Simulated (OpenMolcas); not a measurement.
**Ni³⁺: multiconfigurational calculation**

- system: Ni³⁺, among 5 point charges of −2 e at 1.87 Å, trigonal bipyramid (D3h), axial distortion 1.19, whose field is part of the energies.
- method: state-averaged CASSCF, active space 7 electrons in the shell 3d, basis ANO-RCC-VDZP, DKH2 scalar Hamiltonian, spin-orbit coupling by RASSI with atomic mean-field integrals (OpenMolcas)

## The input
```
&GATEWAY
Coord
1

Ni 0.0 0.0 0.0
Basis=ANO-RCC-VDZP
Group=NoSym
NoMove
AngMom=0.0 0.0 0.0
AMFI
XField
5 Angstrom 0
1.870000 0.000000 0.000000 -2.000000
-0.935000 1.619468 0.000000 -2.000000
-0.935000 -1.619468 0.000000 -2.000000
0.000000 0.000000 2.225300 -2.000000
0.000000 0.000000 -2.225300 -2.000000
&SEWARD
&RASSCF
FileOrb=start.orb
Symmetry=1
Spin=4
nActEl=7 0 0
Inactive=9
Ras2=5
CIRoot=10 10 1
SDav=10
CIMx=300
Iter=120 100
PrWF=0.3
OrbListing=Nothing
MaxOrb=0
>>> COPY $Project.JobIph JOB001
&RASSCF
FileOrb=start.orb
Symmetry=1
Spin=2
nActEl=7 0 0
Inactive=9
Ras2=5
CIRoot=40 40 1
SDav=40
CIMx=300
Iter=120 100
PrWF=0.3
OrbListing=Nothing
MaxOrb=0
>>> COPY $Project.JobIph JOB002
&RASSI
NrOfJobIphs=2 10 40
1 2 3 4 5 6 7 8 9 10
1 2 3 4 5 6 7 8 9 10 11 12 13 14 15 16 17 18 19 20 21 22 23 24 25 26 27
28 29 30 31 32 33 34 35 36 37 38 39 40
IphNames
JOB001
JOB002
EJob
SpinOrbit
DIPRint=1.0
SOCoupling=1000.0
Subsets=2
Property=9
'ANGMOM' 1 'ANGMOM' 2 'ANGMOM' 3 'MLTPL  1' 1 'MLTPL  1' 2 'MLTPL  1' 3
'AMFI' 1 'AMFI' 2 'AMFI' 3
SOProperty=3
'ANGMOM' 1 'ANGMOM' 2 'ANGMOM' 3
```

The file start.orb holds starting orbitals from an earlier step. A driver script formed the levels outside the program, from RASSI's spin-orbit matrix and the active-space energies, averaged over the components of each term or state.

Hardware: 1 CPU thread, shared host.

Launched with:
```bash
OMP_NUM_THREADS=1 MOLCAS_MEM=1689 MOLCAS_PROJECT=a pymolcas a.inp > a.log  # once for each step of the input, in one work folder
```

## Log (extracts)
```
--- SEWARD ---
Basis set label: NI.ANO-RCC...5S4P2D1F.

      Electronic valence basis set:
      ------------------
      Associated Effective Charge  28.000000 au
      Associated Actual Charge     28.000000 au
      Nuclear Model: Point charge

      Shell  nPrim  nBasis  Cartesian Spherical Contaminant
         s      21       5        X
         p      15       4        X
         d      10       2                 X
         f       6       1                 X
                  Relativistic Douglas-Kroll-Hess integrals:
                    - DKH order of Hamiltonian: 2
                    - DKH order of Properties : 0
                  Atomic mean-field integrals
--- RASSCF ---
Wave function specifications:
      -----------------------------

      Number of closed shell electrons          18
      Number of electrons in active shells       7
      Max number of holes in RAS1 space          0
      Max nr of electrons in RAS3 space          0
      Number of inactive orbitals                9
      Number of active orbitals                  5
      Number of secondary orbitals              20
      Spin quantum number                      1.5
      State symmetry                             1
Orbital specifications:
      -----------------------

      Symmetry species                           1
                                                 a
      Frozen orbitals                            0
      Inactive orbitals                          9
      Active orbitals                            5
      RAS1 orbitals                              0
      RAS2 orbitals                              5
      RAS3 orbitals                              0
      Secondary orbitals                        20
      Deleted orbitals                           0
      Number of basis functions                 34
      Number of CSFs                            10
      Number of root(s) required                10
      Iter CI   SX   CI       RASSCF       Energy    max ROT     max BLB   max BLB  Level Ln srch  Step   QN
          iter iter root      energy       change     param      element    value   shift minimum  type update
 Nr of preliminary CI iterations:   1
      Total energies have been shifted. Add                -1000.00 au
        1   1    7    0  -524.47966313    0.00E+00  -1.62E-01*  12  25 1  6.45E-01*  0.00   0.00    SX    NO
        2   1    7    0  -524.78885903   -3.09E-01* -7.48E-02    9  22 1  4.30E-01*  0.18   0.00    SX    NO
        3   1    7    0  -524.84157730   -5.27E-02*  5.52E-02    7  20 1 -2.06E-01*  0.00   0.00    SX    NO
        4   1    7    0  -524.85662830   -1.51E-02*  4.11E-02    9  22 1  1.62E-01*  0.08   0.00    SX    NO
        5   1    7    0  -524.86485718   -8.23E-03* -1.62E-02    7  20 1 -1.19E-01*  0.00   0.57    LS   YES
        6   1    6    0  -524.87531432   -1.05E-02* -1.51E-03    7  20 1 -7.71E-03*  0.00   1.08    QN   YES
        7   1    5    0  -524.87537475   -6.04E-05*  1.09E-04    9  22 1  3.52E-04*  0.00   0.98    QN   YES
        8   1    4    0  -524.87537485   -9.68E-08*  1.98E-05   14  20 1 -4.58E-05   0.00   1.11    QN   YES
        9   1    4    0  -524.87537485   -2.99E-09   6.54E-06    9  22 1 -6.67E-06   0.00   0.96    QN   YES
      Convergence after  9 iterations
       10   1    4    0  -524.87537485   -6.39E-11   6.54E-06   12  16 1 -8.24E-07   0.00   0.96    QN   YES
      Natural orbitals and occupation numbers for root  1
      sym 1:   1.860825   1.139175   1.000000   1.860825   1.139175
      Natural orbitals and occupation numbers for root  2
      sym 1:   1.297241   1.000000   1.297241   1.702759   1.702759
      Natural orbitals and occupation numbers for root  3
      sym 1:   1.702759   1.297241   1.702759   1.297241   1.000000
::    RASSCF root number  1 Total energy:  -1524.91320345
::    RASSCF root number  2 Total energy:  -1524.90642917
::    RASSCF root number  3 Total energy:  -1524.90642917
::    RASSCF root number  4 Total energy:  -1524.90588802
::    RASSCF root number  5 Total energy:  -1524.90587998
::    RASSCF root number  6 Total energy:  -1524.89618051
::    RASSCF root number  7 Total energy:  -1524.89618051
::    RASSCF root number  8 Total energy:  -1524.81055348
::    RASSCF root number  9 Total energy:  -1524.81055348
::    RASSCF root number 10 Total energy:  -1524.80245072
--- RASSCF ---
Wave function specifications:
      -----------------------------

      Number of closed shell electrons          18
      Number of electrons in active shells       7
      Max number of holes in RAS1 space          0
      Max nr of electrons in RAS3 space          0
      Number of inactive orbitals                9
      Number of active orbitals                  5
      Number of secondary orbitals              20
      Spin quantum number                      0.5
      State symmetry                             1
Orbital specifications:
      -----------------------

      Symmetry species                           1
                                                 a
      Frozen orbitals                            0
      Inactive orbitals                          9
      Active orbitals                            5
      RAS1 orbitals                              0
      RAS2 orbitals                              5
      RAS3 orbitals                              0
      Secondary orbitals                        20
      Deleted orbitals                           0
      Number of basis functions                 34
      Number of CSFs                            40
      Number of root(s) required                40
      Iter CI   SX   CI       RASSCF       Energy    max ROT     max BLB   max BLB  Level Ln srch  Step   QN
          iter iter root      energy       change     param      element    value   shift minimum  type update
 Nr of preliminary CI iterations:   1
      Total energies have been shifted. Add                -1000.00 au
        1   1    6    0  -524.73614001    0.00E+00  -6.23E-03   12  25 1 -1.82E-02*  0.00   0.00    SX    NO
        2   1    6    0  -524.73637109   -2.31E-04*  3.80E-03    9  20 1 -1.70E-02*  0.00   0.00    SX    NO
        3   1    6    0  -524.73642910   -5.80E-05*  3.27E-03    8  21 1  1.14E-02*  0.00   0.00    SX    NO
        4   1    6    0  -524.73646467   -3.56E-05*  2.64E-03    8  21 1 -9.64E-03*  0.00   0.00    SX    NO
        5   1    6    0  -524.73648860   -2.39E-05* -1.18E-03    8  21 1  7.80E-03*  0.00   0.55    LS   YES
        6   1    4    0  -524.73653517   -4.66E-05* -8.40E-06   14  27 1 -3.93E-05   0.00   1.01    QN   YES
        7   1    3    0  -524.73653517   -1.71E-09   4.34E-07    9  20 1 -3.33E-06   0.00   1.03    QN   YES
      Convergence after  7 iterations
        8   1    3    0  -524.73653517   -1.07E-11   4.34E-07    9  20 1 -5.42E-07   0.00   1.03    QN   YES
      Natural orbitals and occupation numbers for root  1
      sym 1:   1.684799   1.155387   1.155289   1.310230   1.694295
      Natural orbitals and occupation numbers for root  2
      sym 1:   1.694295   1.155553   1.155124   1.310229   1.684799
      Natural orbitals and occupation numbers for root  3
      sym 1:   1.639436   1.629117   0.924496   1.478836   1.328115
::    RASSCF root number  1 Total energy:  -1524.81057853
::    RASSCF root number  2 Total energy:  -1524.81057853
::    RASSCF root number  3 Total energy:  -1524.80940740
::    RASSCF root number  4 Total energy:  -1524.80940740
::    RASSCF root number  5 Total energy:  -1524.80887274
::    RASSCF root number  6 Total energy:  -1524.80879226
::    RASSCF root number  7 Total energy:  -1524.80689286
::    RASSCF root number  8 Total energy:  -1524.80689286
::    RASSCF root number  9 Total energy:  -1524.80684324
::    RASSCF root number 10 Total energy:  -1524.77955942
::    RASSCF root number 11 Total energy:  -1524.77824711
::    RASSCF root number 12 Total energy:  -1524.77824711
::    RASSCF root number 13 Total energy:  -1524.77751781
::    RASSCF root number 14 Total energy:  -1524.77747393
::    RASSCF root number 15 Total energy:  -1524.77702963
::    RASSCF root number 16 Total energy:  -1524.77702963
::    RASSCF root number 17 Total energy:  -1524.77692749
::    RASSCF root number 18 Total energy:  -1524.77692749
::    RASSCF root number 19 Total energy:  -1524.77399631
::    RASSCF root number 20 Total energy:  -1524.77399631
::    RASSCF root number 21 Total energy:  -1524.77106761
::    RASSCF root number 22 Total energy:  -1524.77106761
::    RASSCF root number 23 Total energy:  -1524.76751578
::    RASSCF root number 24 Total energy:  -1524.76619772
::    RASSCF root number 25 Total energy:  -1524.76152375
::    RASSCF root number 26 Total energy:  -1524.76152374
::    RASSCF root number 27 Total energy:  -1524.76120545
::    RASSCF root number 28 Total energy:  -1524.76120545
::    RASSCF root number 29 Total energy:  -1524.68195333
::    RASSCF root number 30 Total energy:  -1524.68183729
--- RASSI ---
SPIN-FREE ENERGIES:
  (Shifted by EMIN (a.u.) =      -1524.9132034490)

 SF State       Relative EMIN(au)   Rel lowest level(eV)    D:o, cm**(-1)      L_eff

     1             0.0000000000        0.0000000000              0.0000         3.0
     2             0.0067742766        0.1843374575           1486.7819         3.0
     3             0.0067742784        0.1843375072           1486.7823         3.0
     4             0.0073154311        0.1990630207           1605.5515         3.0
     5             0.0073234654        0.1992816453           1607.3149         3.0
     6             0.0170229349        0.4632176568           3736.1024         3.0
     7             0.0170229401        0.4632177977           3736.1035         3.0
    11             0.1026249168        2.7925662487          22523.5658         4.1
    12             0.1026249168        2.7925662487          22523.5658         4.1
     8             0.1026499643        2.7932478257          22529.0631         1.0
     9             0.1026499686        2.7932479440          22529.0640         1.0
    13             0.1037960511        2.8244344366          22780.6000         4.0
    14             0.1037960519        2.8244344582          22780.6002         4.0
    15             0.1043307102        2.8389832523          22897.9442         4.0
    16             0.1044111927        2.8411732928          22915.6080         4.0
    17             0.1063105883        2.8928584812          23332.4772         4.0
    18             0.1063105895        2.8928585117          23332.4774         4.0
    19             0.1063602107        2.8942087736          23343.3680         3.9
    10             0.1107527323        3.0137353762          24307.4151         1.0
    20             0.1336440255        3.6366391976          29331.4732         2.3
    21             0.1349563430        3.6723491751          29619.4936         5.0
    22             0.1349563430        3.6723491751          29619.4936         5.0
    23             0.1356856385        3.6921943185          29779.5555         5.0
    24             0.1357295232        3.6933884795          29789.1871         5.0
    25             0.1361738186        3.7054783750          29886.6986         4.9
    26             0.1361738186        3.7054783750          29886.6986         4.9
    27             0.1362759630        3.7082578651          29909.1167         2.3
    28             0.1362759630        3.7082578651          29909.1167         2.3
    29             0.1392071342        3.7880190975          30552.4345         4.9
    30             0.1392071342        3.7880190975          30552.4345         4.9
    31             0.1421358376        3.8677131750          31195.2106         4.1
    32             0.1421358396        3.8677132316          31195.2110         4.1
    33             0.1456876673        3.9643633852          31974.7471         4.5
    34             0.1470057329        4.0002297772          32264.0290         2.1
    35             0.1516797026        4.1274149740          33289.8468         2.6
    36             0.1516797051        4.1274150410          33289.8474         2.6
    37             0.1519980010        4.1360763149          33359.7052         2.3
    38             0.1519980020        4.1360763419          33359.7055         2.3
    39             0.2312501227        6.2926364089          50753.5354         3.0
    40             0.2313661612        6.2957939769          50779.0029         3.0
Eigenvalues of complex Hamiltonian:
   -----------------------------------
  (Shifted by EMIN (a.u.) =      -1524.9132034490)

 SO State       Relative EMIN(au)   Rel lowest level(eV)    D:o, cm**(-1)     J-value

     1            -0.0030961186        0.0000000000              0.0000         4.3
     2            -0.0030961186        0.0000000000              0.0000         4.3
     3            -0.0019584749        0.0309568622            249.6839         3.9
     4            -0.0019584749        0.0309568622            249.6839         3.9
     5             0.0016983633        0.1304644994           1052.2672         1.7
     6             0.0016983633        0.1304644994           1052.2672         1.7
     7             0.0036906375        0.1846770401           1489.5208         3.5
     8             0.0036906375        0.1846770401           1489.5208         3.5
     9             0.0045834732        0.2089723388           1685.4756         2.6
    10             0.0045834732        0.2089723388           1685.4756         2.6
    11             0.0064815493        0.2606216208           2102.0551         3.1
    12             0.0064815493        0.2606216208           2102.0551         3.1
    13             0.0073227364        0.2835114884           2286.6744         3.4
    14             0.0073227364        0.2835114884           2286.6744         3.4
    15             0.0081665699        0.3064733656           2471.8744         2.5
    16             0.0081665699        0.3064733656           2471.8744         2.5
    17             0.0101885615        0.3614945613           2915.6503         2.3
    18             0.0101885615        0.3614945613           2915.6503         2.3
    19             0.0117112486        0.4029289874           3249.8415         2.1
    20             0.0117112486        0.4029289874           3249.8415         2.1
    21             0.0139965730        0.4651158339           3751.4122         2.2
    22             0.0139965730        0.4651158339           3751.4122         2.2
    23             0.0174351529        0.5586843599           4506.0933         2.0
    24             0.0174351529        0.5586843599           4506.0933         2.0
    25             0.0197859193        0.6226519718           5022.0268         1.9
    26             0.0197859193        0.6226519718           5022.0268         1.9
    27             0.0210829423        0.6579457654           5306.6905         2.2
    28             0.0210829423        0.6579457654           5306.6905         2.2
    29             0.1000913013        2.8078727375          22647.0209         3.0
    30             0.1000913013        2.8078727375          22647.0209         3.0
    31             0.1002642432        2.8125787277          22684.9773         2.8
    32             0.1002642432        2.8125787277          22684.9773         2.8
    33             0.1008795826        2.8293229647          22820.0287         1.9
    34             0.1008795826        2.8293229647          22820.0287         1.9
    35             0.1010161258        2.8330384954          22849.9965         2.8
    36             0.1010161258        2.8330384954          22849.9965         2.8
    37             0.1012191219        2.8385623009          22894.5490         1.8
    38             0.1012191219        2.8385623009          22894.5490         1.8
    39             0.1019893150        2.8595203237          23063.5868         1.8
    40             0.1019893150        2.8595203237          23063.5868         1.8
    41             0.1030921594        2.8895302463          23305.6332         4.2
Weights of the five most important spin-orbit-free states for each spin-orbit state.

 SO State  Total energy (au)           Spin-free states, spin, and weights
 -------------------------------------------------------------------------------------------------------
    1        -0.003096       1 1.5  0.7816    2 1.5  0.1065    3 1.5  0.1065   19 0.5  0.0018    6 1.5  0.0014
    2        -0.003096       1 1.5  0.7816    2 1.5  0.1065    3 1.5  0.1065   19 0.5  0.0018    6 1.5  0.0014
    3        -0.001958       1 1.5  0.7911    3 1.5  0.0993    2 1.5  0.0993    6 1.5  0.0040    7 1.5  0.0040
    4        -0.001958       1 1.5  0.7911    3 1.5  0.0993    2 1.5  0.0993    6 1.5  0.0040    7 1.5  0.0040
    5         0.001698       4 1.5  0.4989    5 1.5  0.4981   12 0.5  0.0014   11 0.5  0.0014   26 0.5  0.0001
    6         0.001698       4 1.5  0.4989    5 1.5  0.4981   12 0.5  0.0014   11 0.5  0.0014   26 0.5  0.0001
    7         0.003691       2 1.5  0.4357    3 1.5  0.4357    6 1.5  0.0463    7 1.5  0.0463    4 1.5  0.0167
    8         0.003691       2 1.5  0.4357    3 1.5  0.4357    6 1.5  0.0463    7 1.5  0.0463    4 1.5  0.0167
    9         0.004583       4 1.5  0.4575    5 1.5  0.4560    6 1.5  0.0420    7 1.5  0.0420   15 0.5  0.0007
   10         0.004583       4 1.5  0.4575    5 1.5  0.4560    6 1.5  0.0420    7 1.5  0.0420   15 0.5  0.0007
   11         0.006482       2 1.5  0.3456    3 1.5  0.3456    1 1.5  0.2024    6 1.5  0.0436    7 1.5  0.0436
   12         0.006482       2 1.5  0.3456    3 1.5  0.3456    1 1.5  0.2024    6 1.5  0.0436    7 1.5  0.0436
```

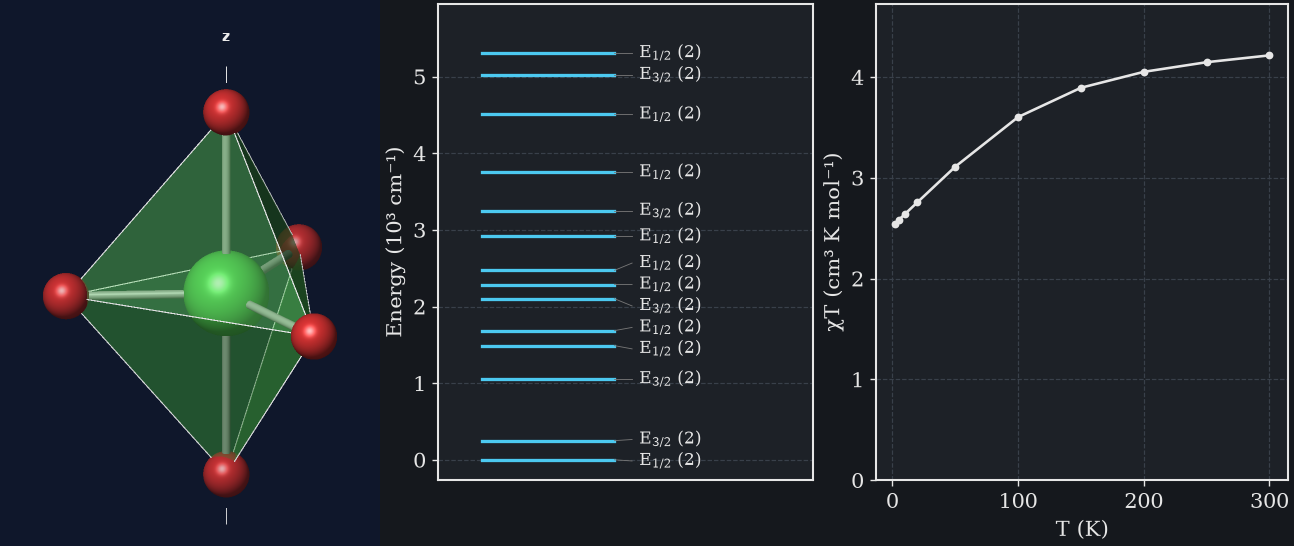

Fig. 1: Ni³⁺ (3d⁷) among 5 point charges of −2 e at 1.87 Å, arranged as: trigonal bipyramid (D3h), axial distortion 1.19, with its levels and susceptibility. Labels give the representation in O, Td, D4 or D3 as the site allows (double group for half-integer spin) where it could be assigned and, in brackets, the degeneracy; spin-free states, where drawn, share the zero of the spin-orbit levels. Powder susceptibility by Van Vleck's formula. The ground level is E₁/₂, a Kramers doublet, 100 % from states of spin multiplicity 4. Its principal g values are 1.86, 6.21 and 6.21, easy-plane. The next level lies at 250 cm⁻¹ (E₃/₂). χT is 2.55 cm³ K mol⁻¹ at 2 K and 4.21 at 300 K, an effective moment of 5.81 μB.

## Results in brief

- outcome: converged
- energy of the lowest spin-free term: −1524.91320 hartree
- energy of the lowest spin-orbit level: −1524.91630 hartree
- largest spread among components of a term: 0.0 cm⁻¹
- wall time: 11 s

## Notes

Without dynamic correlation the splittings between terms come out too large, often by 20 to 50 %. Caveats: point charges lack covalency, field too small at true ligand charges; small active space favours high spin, ground spin may be wrong.
